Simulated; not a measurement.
# B₂FH₃Si: one molecule under many settings, part 2 of 2

Gaussian basis; the settings change from run to run.

## 7. r2SCAN/def2-TZVPD

Set apart from the defaults: density fitting with def2-universal-jkfit, high accuracy, the search for lower states set to full.

in.yaml

```yaml
crystal:
  periodic: [false, false, false]
  atoms:
    - {symbol: F, position_ang: [-0.561378, -2.401730, 0.045496]}
    - {symbol: B, position_ang: [0.235557, -1.409213, 0.116142]}
    - {symbol: B, position_ang: [1.048569, -0.107355, 0.170538]}
    - {symbol: Si, position_ang: [-0.460592, 0.929986, -0.140937]}
    - {symbol: H, position_ang: [2.177455, 0.211946, 0.336396]}
    - {symbol: H, position_ang: [-0.581512, 2.408020, -0.250824]}
    - {symbol: H, position_ang: [-1.796897, 0.300346, -0.322511]}
basis:
  gaussian: {orbitals: def2-TZVPD, fitting: {mean_field: def2-universal-jkfit}}
hamiltonian: {xc: {name: r2SCAN}}
accuracy: high
scf: {lower_state_search: full}
```

Launch:

```console
> dft run in.yaml --threads 2 --pin off --events-out ev --progress --plain --max-ram 4352MiB
```

The program printed:

```text
Functional definition: r2SCAN
  name "r2SCAN"
  cite "Furness, Kaplan, Ning, Perdew & Sun, J. Phys. Chem. Lett. 11, 8208 (2020) doi:10.1021/acs.jpclett.0c02405"
  cite "Furness, Kaplan, Ning, Perdew & Sun, J. Phys. Chem. Lett. 11, 9248 (2020) doi:10.1021/acs.jpclett.0c03077"
  parent r2scan
  parameter k0 = 0.174
  parameter k1 = 0.065
  parameter a1 = 4.9479
  exchange = r2scan_x(k0 = k0, k1 = k1, a1 = a1)
  correlation = r2scan_c
409 factors; integrals over basis functions are off by at most 1.6e0 eV
mean field evaluation 1: about -11986.5603 eV, gradient 5.1e1 eV
mean field evaluation 2: about -11986.5608 eV, gradient 5.1e1 eV
mean field evaluation 4: about -11991.1091 eV, gradient 2.6e1 eV
mean field evaluation 8: about -11994.0952 eV, gradient 3.2e-1 eV
mean field evaluation 16: about -11994.0965 eV, gradient 4.2e-5 eV
mean field -11994.09653965 eV, -440.7749179415 hartree, gradient 9.3e-8 eV, S^2 0.000000; 0 other end points of the search recorded, 0 dependent functions left out
reference -11994.09654089 eV, -440.7749179871 hartree; 18, 18 occupied and 166, 166 virtual orbitals, 409 factors
Total energy: -11994.09654089 eV, -440.7749179871 hartree
```

Wall time 11 s (2 threads of Arm Neoverse V1, shared host); peak memory 0.3 GiB.

## 8. wB97X/def2-mTZVPP

Set apart from the defaults: multiplicity 3.

in.yaml, as its differences from that of step 7:

```diff
@@ -11,5 +11,4 @@
 basis:
-  gaussian: {orbitals: def2-TZVPD, fitting: {mean_field: def2-universal-jkfit}}
-hamiltonian: {xc: {name: r2SCAN}}
-accuracy: high
-scf: {lower_state_search: full}
+  gaussian: {orbitals: def2-mTZVPP}
+magnetization: {spin_polarized: true, initial_magnetization: 2}
+hamiltonian: {xc: {name: wB97X}}
```

Same command.

The program printed:

```text
Functional definition: wB97X
  name "wB97X"
  cite "Chai & Head-Gordon, J. Chem. Phys. 128, 084106 (2008) doi:10.1063/1.2834918"
  cite "Becke, J. Chem. Phys. 107, 8554 (1997) doi:10.1063/1.475007"
  parameter omega = 0.3/bohr
  parameter cx = 0.157706
  parameter cx1 = 0.726479
  parameter cx2 = 1.04760
  parameter cx3 = -5.70635
  parameter cx4 = 13.2794
  parameter css1 = -4.33879
  parameter css2 = 18.2308
  parameter css3 = -31.7430
  parameter css4 = 17.2901
  parameter cos1 = 2.37031
  parameter cos2 = -11.3995
  parameter cos3 = 6.58405
  parameter cos4 = -3.78132
  # The coefficients of nought are those of the uniform gas.
  exchange = spin_sum(e_x_unif_sr(omega)*poly(b97_u_x, 1 - cx, cx1, cx2, cx3, cx4)) + cx*exact_x_sr(omega)
      + exact_x_lr(omega)
  correlation = spin_sum(e_c_pw_same_spin*poly(b97_u_same, 1, css1, css2, css3, css4))
      + integral(e_c_pw_opposite_spin*poly(b97_u_opposite, 1, cos1, cos2, cos3, cos4))
918 factors; their error is unknown
265 factors; integrals over basis functions are off by at most 8.9e-6 eV
mean field evaluation 1: about -11991.5765 eV, gradient 1.9e1 eV
mean field evaluation 2: about -11992.3072 eV, gradient 1.7e1 eV
mean field evaluation 4: about -11993.0463 eV, gradient 9.5e-1 eV
mean field evaluation 8: about -11993.0588 eV, gradient 5.7e-2 eV
mean field evaluation 16: about -11993.0976 eV, gradient 3.5e-4 eV
mean field -11993.09755383 eV, -440.7382058897 hartree, gradient 4.3e-5 eV, S^2 2.007063; 2 other end points of the search recorded, 0 dependent functions left out
reference -11993.09752810 eV, -440.7382049441 hartree; 19, 17 occupied and 85, 87 virtual orbitals, 918 factors
Total energy: -11993.09752810 eV, -440.7382049441 hartree
```

It took 9.5 s on 2 threads of Arm Neoverse V1, shared host; peak memory 0.34 GiB.

⟨S²⟩ 2.007.

## 9. CAM-B3LYP/def2-mTZVP

in.yaml, as its differences from that of step 8:

```diff
@@ -11,4 +11,3 @@
 basis:
-  gaussian: {orbitals: def2-mTZVPP}
-magnetization: {spin_polarized: true, initial_magnetization: 2}
-hamiltonian: {xc: {name: wB97X}}
+  gaussian: {orbitals: def2-mTZVP}
+hamiltonian: {xc: {name: CAM-B3LYP}}
```

Launched as before.

The program printed:

```text
Functional definition: CAM-B3LYP
  name "CAM-B3LYP"
  cite "Yanai, Tew & Handy, Chem. Phys. Lett. 393, 51 (2004) doi:10.1016/j.cplett.2004.06.011"
  cite "Iikura, Tsuneda, Yanai & Hirao, J. Chem. Phys. 115, 3540 (2001) doi:10.1063/1.1383587"
  cite "Becke, Phys. Rev. A 38, 3098 (1988) doi:10.1103/PhysRevA.38.3098"
  cite "Lee, Yang & Parr, Phys. Rev. B 37, 785 (1988) doi:10.1103/PhysRevB.37.785"
  cite "Vosko, Wilk & Nusair, Can. J. Phys. 58, 1200 (1980) doi:10.1139/p80-159"
  parameter alpha = 0.19
  parameter beta = 0.46
  parameter omega = 0.33/bohr
  parameter ac = 0.81
  # Exact exchange under (alpha + beta erf(omega r))/r, Becke's under what is left of 1/r.
  exchange = (1 - alpha - beta)*b88_x + beta*b88_x_sr(omega) + alpha*exact_x + beta*exact_x_lr(omega)
  correlation = (1 - ac)*vwn5_c + ac*lyp_c
846 factors; their error is unknown
260 factors; integrals over basis functions are off by at most 1.2e-5 eV
mean field evaluation 1: about -11990.9329 eV, gradient 3.8e1 eV
mean field evaluation 2: about -11991.0745 eV, gradient 3.7e1 eV
mean field evaluation 4: about -11994.6552 eV, gradient 2.2e0 eV
mean field evaluation 8: about -11994.6702 eV, gradient 4.4e-2 eV
mean field evaluation 16: about -11994.7216 eV, gradient 1.8e-5 eV
mean field -11994.72163489 eV, -440.7978897680 hartree, gradient 1.8e-5 eV, S^2 0.000000; 0 other end points of the search recorded, 0 dependent functions left out
reference -11994.72175552 eV, -440.7978942009 hartree; 18, 18 occupied and 70, 70 virtual orbitals, 846 factors
Total energy: -11994.72175552 eV, -440.7978942009 hartree
```

It took 1.4 s on 2 threads of Arm Neoverse V1, shared host.

## 10. r2SCAN/def2-mTZVP

Set apart from the defaults: D4 dispersion, high accuracy, the search for lower states set to light.

in.yaml, as its differences from that of step 9:

```diff
@@ -12,2 +12,5 @@
   gaussian: {orbitals: def2-mTZVP}
-hamiltonian: {xc: {name: CAM-B3LYP}}
+hamiltonian: {xc: {name: r2SCAN}, dispersion: d4}
+accuracy: high
+scf: {lower_state_search: light}
+output: {forces: true}
```

The command is unchanged.

The program printed:

```text
Functional definition: r2SCAN
  name "r2SCAN"
  cite "Furness, Kaplan, Ning, Perdew & Sun, J. Phys. Chem. Lett. 11, 8208 (2020) doi:10.1021/acs.jpclett.0c02405"
  cite "Furness, Kaplan, Ning, Perdew & Sun, J. Phys. Chem. Lett. 11, 9248 (2020) doi:10.1021/acs.jpclett.0c03077"
  parent r2scan
  parameter k0 = 0.174
  parameter k1 = 0.065
  parameter a1 = 4.9479
  exchange = r2scan_x(k0 = k0, k1 = k1, a1 = a1)
  correlation = r2scan_c
1769 factors; integrals over basis functions are off by at most 3.9e-9 eV
mean field evaluation 1: about -11986.2716 eV, gradient 5.0e1 eV
mean field evaluation 2: about -11973.1956 eV, gradient 6.8e1 eV
mean field evaluation 4: about -11993.2485 eV, gradient 1.0e1 eV
mean field evaluation 8: about -11993.6319 eV, gradient 2.9e-1 eV
mean field evaluation 16: about -11993.6321 eV, gradient 1.3e-5 eV
mean field -11993.63207878 eV, -440.7578493195 hartree, gradient 5.0e-8 eV, S^2 0.000000; 0 other end points of the search recorded, 0 dependent functions left out
the calculation of the forces begins
reference -11993.63207973 eV, -440.7578493543 hartree; 18, 18 occupied and 70, 70 virtual orbitals, 1769 factors
Total energy: -11993.66287281 eV, -440.7589809789 hartree
Atom 0 at    -0.561378    -2.401730     0.045496 Å, force    -0.244962    -0.241295    -0.025445 eV/Å
Atom 1 at     0.235557    -1.409213     0.116142 Å, force     0.356494     0.239249     0.043721 eV/Å
Atom 2 at     1.048569    -0.107355     0.170538 Å, force    -0.001198    -0.125855     0.007023 eV/Å
Atom 3 at    -0.460592     0.929986    -0.140937 Å, force    -0.047967     0.082376    -0.012915 eV/Å
Atom 4 at     2.177455     0.211946     0.336396 Å, force    -0.023182     0.002261    -0.003448 eV/Å
Atom 5 at    -0.581512     2.408020    -0.250824 Å, force    -0.002393     0.058140    -0.004084 eV/Å
Atom 6 at    -1.796897     0.300346    -0.322511 Å, force    -0.036792    -0.014877    -0.004852 eV/Å
Dipole moment:    -0.202576    -0.068888    -0.029148 e Å
```

Wall time 7.5 s (2 threads of Arm Neoverse V1, shared host); peak memory 0.26 GiB.

Largest force 0.432 eV/Å, dipole 1.04 D.

## 11. All runs side by side

| level | charge | multiplicity | geometry | functions | energy (eV) | time |
| --- | --- | --- | --- | --- | --- | --- |
| PBE-QIDH/aug-cc-pVTZ | 0 | 1 | shaken | 257 | -11985.668 | 16 s |
| wB97M-V/6-31G* | 0 | 1 | shaken | 70 | -11992.028 | 19 s |
| BLYP/aug-cc-pVTZ | 0 | 1 | relaxed | 257 | -11996.199 | 4 s |
| wPBEh/6-31G* | 0 | 1 | relaxed | 70 | -12004.538 | 1.6 s |
| BLYP/def2-mTZVP | -1 | 2 | shaken | 88 | -11993.874 | 2.6 s |
| r2SCAN/def2-TZVPD | 0 | 1 | relaxed | 184 | -11994.097 | 11 s |
| wB97X/def2-mTZVPP | 0 | 3 | relaxed | 104 | -11993.098 | 9.5 s |
| CAM-B3LYP/def2-mTZVP | 0 | 1 | relaxed | 88 | -11994.722 | 1.4 s |
| r2SCAN/def2-mTZVP | 0 | 1 | relaxed | 88 | -11993.663 | 7.5 s |

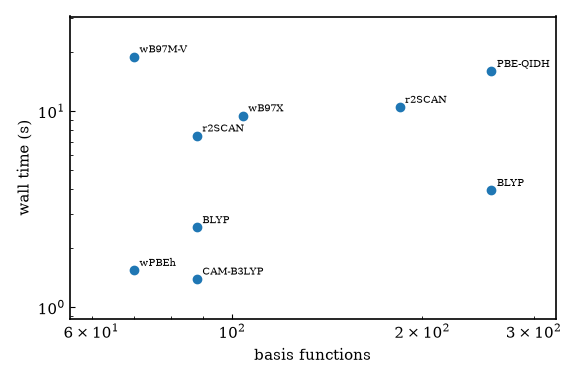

Wall time against the number of basis functions (shared host).

## 12. Results

What follows sums up all 2 parts.

| quantity | value |
| --- | --- |
| runs | 9 |
| quickest | CAM-B3LYP/def2-mTZVP, 1.4 s |
| slowest | wB97M-V/6-31G*, 19 s |
| spread of total energies, same state and geometry | 10.9 eV |
| dipole, same state and geometry | 1.04 to 1.17 D |

What this shows: Run time spans a factor of 14, from CAM-B3LYP/def2-mTZVP to wB97M-V/6-31G*. The jobs differ in tasks and options as well as level. The totals spread over 11 eV; they can't be compared across methods or bases. Some of these runs are scalar-relativistic and others not, which shifts the totals of all-electron atoms past neon by eV; core potentials, where a basis has them, take the core out of the total altogether. At the PBE0-D4/def2-TZVP geometry and in the same state, runs without warnings or point charges leave forces up to 0.43 eV/Å (r2SCAN/def2-mTZVP), against 4.3 eV/Å where the atoms were moved.
